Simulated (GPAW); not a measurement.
## HgSe: optical spectrum from first principles

Aim: the dielectric function of HgSe, and the optical constants that follow from it.

Main program and level: GPAW 26.7.0; DFT, PBE, plane-wave PAW (GPAW data sets), scalar-relativistic, RPA, optical limit.

### 1. Set-up

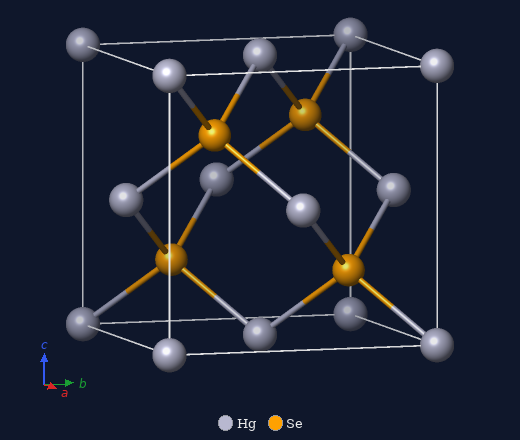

The starting structure, seen slightly off an axis (mercury light grey, selenium orange). This picture shows the conventional cell, with its axes. Bonds to atoms that aren't drawn are left out. Some periodic images of atoms are drawn too.

Structure file:

```cif
data_structure
_symmetry_space_group_name_H-M 'F-43m'
_symmetry_Int_Tables_number 216
_cell_length_a 6.0780
_cell_length_b 6.0780
_cell_length_c 6.0780
_cell_angle_alpha 90.000
_cell_angle_beta 90.000
_cell_angle_gamma 90.000
_cell_volume 224.53
loop_
_atom_site_label
_atom_site_type_symbol
_atom_site_symmetry_multiplicity
_atom_site_Wyckoff_symbol
_atom_site_fract_x
_atom_site_fract_y
_atom_site_fract_z
_atom_site_occupancy
Hg1 Hg 4 a 0.00000 0.00000 0.00000 1
Se1 Se 4 c 0.25000 0.25000 0.25000 1
```

### 2. Ground state

First the ground state: is it a metal or has it a gap?

This step: DFT, PBE, plane-wave PAW (GPAW data sets), scalar-relativistic, ground state (GPAW 26.7.0).

The input, gs.py:

```python
from ase import Atoms
from ase.dft.bandgap import bandgap
from gpaw import GPAW, PW, FermiDirac

atoms = Atoms(['Hg', 'Se'],
              cell=[[0.000000000000, 3.039000000000, 3.039000000000],
                    [3.039000000000, 0.000000000000, 3.039000000000],
                    [3.039000000000, 3.039000000000, 0.000000000000]],
              scaled_positions=[[0.000000000000, 0.000000000000, 0.000000000000],
                                [0.750000000000, 0.750000000000, 0.750000000000]],
              pbc=[True, True, True])
atoms.calc = GPAW(mode=PW(500), xc='PBE', kpts={'size': (6, 6, 6), 'gamma': True},
                  occupations=FermiDirac(0.05), maxiter=150, txt='gs.txt')
print('energy (eV)', atoms.get_potential_energy())
print('Fermi level (eV)', atoms.calc.get_fermi_level())
print('valence electrons', atoms.calc.get_number_of_electrons())
print('gap (eV)', bandgap(atoms.calc, output=None)[0])
print('direct gap (eV)', bandgap(atoms.calc, direct=True, output=None)[0])
atoms.calc.write('gs.gpw')
```

The run is started by

```
> OMP_NUM_THREADS=1 python gs.py
```

Numbers of over 12 decimals in the logs are rounded to 6 here.

The program printed:

```text
__  _  _
 | _ |_)|_||  |
 |__||  | ||/\| - 26.7.0

Versions:
  Python: 3.12.14
  ASE:    3.29.0
  Numpy:  2.5.5
  Scipy:  1.18.1
  Libxc:  7.0.0

Input parameters:
  mode=PW(ecut=500.0),
  kpts=MonkhorstPack(size=(6, 6, 6), gamma=True),
  maxiter=150,
  occupations=Occupations(name='fermi-dirac', width=0.05, fixmagmom=False),
  xc=XC(name='PBE')

Diagonalizing LCAO Hamiltonian
Converting LCAO to pw mode

                     Se

       Hg

Atoms  # Å, Bohr magnetons
|   | symbol |        x |        y |        z |    initial magnetic moments |
| 0 |     Hg | 0.000000 | 0.000000 | 0.000000 | ( 0.0000,  0.0000,  0.0000) |
| 1 |     Se | 4.558500 | 4.558500 | 4.558500 | ( 0.0000,  0.0000,  0.0000) |

Unit cell  # Å
| periodic |        x |        y |        z |  lengths |    angles |
|      yes | 0.000000 | 3.039000 | 3.039000 | 4.297795 | 60.000000 |
|      yes | 3.039000 | 0.000000 | 3.039000 | 4.297795 | 60.000000 |
|      yes | 3.039000 | 3.039000 | 0.000000 | 4.297795 | 60.000000 |

Number of symmetries: 24
Symmetry operations  # r_c * U_cc + t_c -> r_c
|    | kind |            matrix            |
|  0 |  E   |  1, 0, 0,  0, 1, 0,  0, 0, 1 |
|  1 |  σ   |  1, 0, 0,  0, 0, 1,  0, 1, 0 |
|  2 |  σ   |  1, 0,-1,  0, 1,-1,  0, 0,-1 |
|  3 |  C3  |  1, 0,-1,  0, 0,-1,  0, 1,-1 |
|  4 |  C3  |  1,-1, 0,  0,-1, 1,  0,-1, 0 |
|  5 |  σ   |  1,-1, 0,  0,-1, 0,  0,-1, 1 |
|  6 |  σ   |  0, 1, 0,  1, 0, 0,  0, 0, 1 |
|  7 |  C3  |  0, 1, 0,  0, 0, 1,  1, 0, 0 |
|  8 |  C2  |  0, 1,-1,  1, 0,-1,  0, 0,-1 |
|  9 |  S4  |  0, 1,-1,  0, 0,-1,  1, 0,-1 |
| 10 |  C3  |  0, 0, 1,  1, 0, 0,  0, 1, 0 |
| 11 |  σ   |  0, 0, 1,  0, 1, 0,  1, 0, 0 |
| 12 |  S4  |  0, 0,-1,  1, 0,-1,  0, 1,-1 |
| 13 |  C3  |  0, 0,-1,  0, 1,-1,  1, 0,-1 |
| 14 |  S4  |  0,-1, 1,  1,-1, 0,  0,-1, 0 |
| 15 |  C2  |  0,-1, 1,  0,-1, 0,  1,-1, 0 |
| 16 |  C3  |  0,-1, 0,  1,-1, 0,  0,-1, 1 |
| 17 |  S4  |  0,-1, 0,  0,-1, 1,  1,-1, 0 |
| 18 |  S4  | -1, 1, 0, -1, 0, 1, -1, 0, 0 |
| 19 |  C3  | -1, 1, 0, -1, 0, 0, -1, 0, 1 |
| 20 |  C3  | -1, 0, 1, -1, 1, 0, -1, 0, 0 |
| 21 |  S4  | -1, 0, 1, -1, 0, 0, -1, 1, 0 |
| 22 |  σ   | -1, 0, 0, -1, 1, 0, -1, 0, 1 |
| 23 |  C2  | -1, 0, 0, -1, 0, 1, -1, 1, 0 |

BZ-sampling:
  Number of BZ points: 216
  Number of IBZ points: 16

  Monkhorst-Pack size: [6, 6, 6]
  Monkhorst-Pack shift: [0.083333, 0.083333, 0.083333]

K-points  # in reciprocal-cell coordinates
|     |                                coordinates |     weight |
|   0 | (  0.00000000,   0.00000000,   0.00000000) | 0.00462963 |
|   1 | (  0.16666667,   0.16666667,   0.00000000) | 0.02777778 |
|   2 | (  0.16666667,   0.16666667,   0.16666667) | 0.03703704 |
|   3 | (  0.33333333,   0.16666667,   0.16666667) | 0.05555556 |
|   4 | (  0.33333333,   0.33333333,  -0.33333333) | 0.05555556 |
|   5 | (  0.33333333,   0.33333333,   0.00000000) | 0.02777778 |
|   6 | (  0.33333333,   0.33333333,   0.16666667) | 0.11111111 |
|   7 | (  0.33333333,   0.33333333,   0.33333333) | 0.03703704 |
|   8 | (  0.50000000,   0.33333333,  -0.33333333) | 0.11111111 |
|   9 | (  0.50000000,   0.33333333,  -0.16666667) | 0.05555556 |
| ... |                                            |            |
|  15 | (  0.50000000,   0.50000000,   0.50000000) | 0.01851852 |

Plane wave coefficients: 1458
Cutoff: 500.0 eV

Spin-components: 1 (collinear spins)
Bands:           16
Projectors:      11
Spin-degeneracy: 2
Datatype:        complex128

Parallelization:
  kpt:    1
  domain: 1
  band:   1

Density:
  Valence electrons: 24.0
  Components: 1
  Grid points: [24 24 24]
  Charge: 0.0  # |e|

Potential:
  Grid points: [24 24 24]

species:
  Hg:
    name:    Mercury
    id:
    Z:       80.0
    valence: 18
    core:    62
    charge:  0.0  # [|e|]
    compensation charges:
      type: gauss
      rc: 0.41  # [Å]
      lmax: 2
    cutoffs:
      filter: 2.17  # [Å]
      core: 2.06  # [Å]
    projectors
    | kind |    occ | energy [eV] | rcut [Å] |
    |   6s |  2.000 |      -6.783 |    1.307 |
    |   5p |  6.000 |     -66.572 |    1.291 |
    |   6p |  0.000 |      -1.056 |    1.291 |
    |   5d | 10.000 |      -9.891 |    1.302 |
    |    s |        |      20.429 |    1.307 |
    |    d |        |      17.320 |    1.302 |

    Using partial waves for Hg as LCAO basis

  Se:
    name:    Selenium
    id:
    Z:       34.0
    valence: 6
    core:    28
    charge:  0.0  # [|e|]
    compensation charges:
      type: gauss
      rc: 0.27  # [Å]
      lmax: 2
    cutoffs:
      filter: 1.77  # [Å]
      core: 2.67  # [Å]
    projectors
    | kind |    occ | energy [eV] | rcut [Å] |
    |   4s |  2.000 |     -17.277 |    0.847 |
    |   4p |  4.000 |      -6.512 |    1.005 |
    |    s |        |       9.935 |    0.847 |
    |    p |        |      20.699 |    1.005 |
    |    d |        |       0.000 |    0.847 |

    Using partial waves for Se as LCAO basis

Reference energy: -599259.310858  # eV

eigensolver:
  PPCG
  Converge bands: occupied
  niter=2

density mixing:
  MSR1-Mixer
  Pratt-step length: 0.05
  Maximum mixing coefficient: 0.75
  Old densities: 10
  SVD Regularization: 0.005
  Good broyden scale: 1.0
  Trust region scale: 1.0
  Backstep threshold: 4.0
  History deletion threshold: 6.0
  Fourier metric: weight=20.0, sigma=0.015

occupation numbers:
  Fermi-Dirac:
    width: 0.0500  # eV

poisson solver:
  ecut: 4000.0  # eV

xc functional:
  name: PBE with 2 nearest neighbor stencil

convergence criteria:
- Maximum [total energy] change in last 3 cyles: 0.0005 eV / valence electron
- Maximum integral of absolute [dens]ity change: 0.0001 electrons / valence electron
- Maximum integral of absolute [eigenst]ate change: 4e-08 eV^2 / valence electron
maximum number of iterations: 150

SCF iterations
|iter     |      energy | eigst |  dens |
|iter:   1||   -4.998184 | -0.16 |       |
|iter:   2||   -4.939218 | -2.12 | -1.36 |
|iter:   3||   -4.784461 | -1.64 | -1.41 |
|iter:   4||   -4.798282 | -2.56 | -1.89 |
|iter:   5||   -4.803511 | -3.12 | -2.27 |
|iter:   6||   -4.803865c| -4.44 | -3.17 |
|iter:   7||   -4.803930c| -4.92 | -3.68 |
|iter:   8||   -4.803931c| -6.28 | -4.18c|
|iter:   9||   -4.803931c| -7.22 | -4.89c|
|iter:  10||   -4.803931c| -7.51c| -5.33c|

Converged in 10 steps
SCF loop duration: 8.988 s (0.899 s/step)
Energy contributions relative to reference atoms: (reference = -599259.310858)

Energy contributions:
  Kinetic:          34.634301
  Coulomb:         -28.892015
  Zero:             -2.214602
  External:          0.000000
  Xc:               -8.331118
  Entropy:          -0.000993
  Spinorbit:         0.000000
  ----------------------------
  Free energy:      -4.804428
  Extrapolated:     -4.803931

dipole moment: (-17.489694, -17.489694, -17.489694)  # |e|*Ang

Fermi level: 4.510
Eigenvalues  # (at kpt = [0.000, 0.000, 0.000])
| band index |      eig [eV] | occ [0-2] |
|          0 |       -58.588 |     2.000 |
|        ... |               |           |
|          5 |        -2.811 |     2.000 |
|          6 |        -2.811 |     2.000 |
|          7 |        -2.093 |     2.000 |
|          8 |        -2.093 |     2.000 |
|          9 |         3.654 |     2.000 |
|         10 |         4.472 |     1.358 |
|         11 |         4.472 |     1.358 |
|         12 |         4.472 |     1.358 |
|         13 |         9.982 |     0.000 |
|         14 |         9.982 |     0.000 |
|         15 |         9.982 |     0.000 |

No gap
No difference between direct/indirect transitions

--- standard output ---
energy (eV) -4.803931
Fermi level (eV) 4.509817
valence electrons 24.0
gap (eV) 0.0
direct gap (eV) 0.0
```

Wall time 11 s (1 thread of Arm Neoverse V1, shared host); peak memory 0.14 GiB.

Numbers from this step:

* energy: -4.804 eV
* Fermi energy: 4.510 eV
* electrons: 24

There are states at the Fermi level within the smearing, so the occupations stay smeared and the carriers get a Drude term.

### 3. Bands for the response

The response needs many more empty bands than the density does.

This step: DFT, PBE, plane-wave PAW (GPAW data sets), scalar-relativistic, bands at fixed density (GPAW 26.7.0).

The input, nscf.py:

```python
from ase.dft.bandgap import bandgap
from gpaw import GPAW, FermiDirac

calc = GPAW('gs.gpw').fixed_density(kpts={'size': (10, 10, 10), 'gamma': True}, nbands=45, convergence={'bands': 39},
                                    occupations=FermiDirac(0.05), txt='nscf.txt')
print('gap (eV)', bandgap(calc, output=None)[0])
print('direct gap (eV)', bandgap(calc, direct=True, output=None)[0])
print('top band over the Fermi level (eV)', min(calc.get_eigenvalues(kpt=k)[38] for k in range(len(calc.get_ibz_k_points()))) - calc.get_fermi_level())
calc.write('full.gpw', mode='all')
```

The run is started by

```
> OMP_NUM_THREADS=1 python nscf.py
```

The program printed:

```text
Diagonalizing LCAO Hamiltonian
Converting LCAO to pw mode
convergence criteria:
- Maximum integral of absolute [eigenst]ate change: 4e-08 eV^2 / valence electron
maximum number of iterations: 150

SCF iterations
|iter     |      energy | eigst |  dens |
|iter:   1||             | +3.49 |       |
|iter:   2||             | +2.06 |       |
|iter:   3||             | +1.07 |       |
|iter:   4||             | +0.00 |       |
|iter:   5||             | -0.95 |       |
|iter:   6||             | -1.82 |       |
|iter:   7||             | -2.67 |       |
|iter:   8||             | -3.54 |       |
|iter:   9||             | -4.35 |       |
|iter:  10||             | -5.07 |       |
|iter:  11||             | -5.70 |       |
|iter:  12||             | -6.27 |       |
|iter:  13||             | -6.90 |       |
|iter:  14||             | -7.52c|       |
SCF steps: 14
  __  _  _
 | _ |_)|_||  |
 |__||  | ||/\| - 26.7.0

Versions:
  Python: 3.12.14
  ASE:    3.29.0
  Numpy:  2.5.5
  Scipy:  1.18.1
  Libxc:  7.0.0

Input parameters:
  mode=PW(ecut=500.0),
  convergence={'bands': 39},
  gpts=array([24, 24, 24]),
  kpts=MonkhorstPack(size=(10, 10, 10), gamma=True),
  maxiter=150,
  nbands=45,
  occupations=Occupations(name='fermi-dirac', width=0.05, fixmagmom=False),
  parallel={},
  xc=XC(name='PBE')

--- standard output ---
gap (eV) 0.0
direct gap (eV) 0.0
top band over the Fermi level (eV) 30.464382
```

Elapsed: 89 s, on 1 thread; peak memory 0.21 GiB.

(Part 1 of 2 ends here.)

[Machine, clock and banner lines and Python warnings are left out of the logs.]

[Logs are printed without paths, hosts, clocks, repeated set-up lines and the standing remarks that a program may print on its own settings, such as how far it seeks lower states.]

[Hosts, paths, dates, database ids (printed as entryN), source tags and the programs' standing remarks are cut or masked in the printed files.]
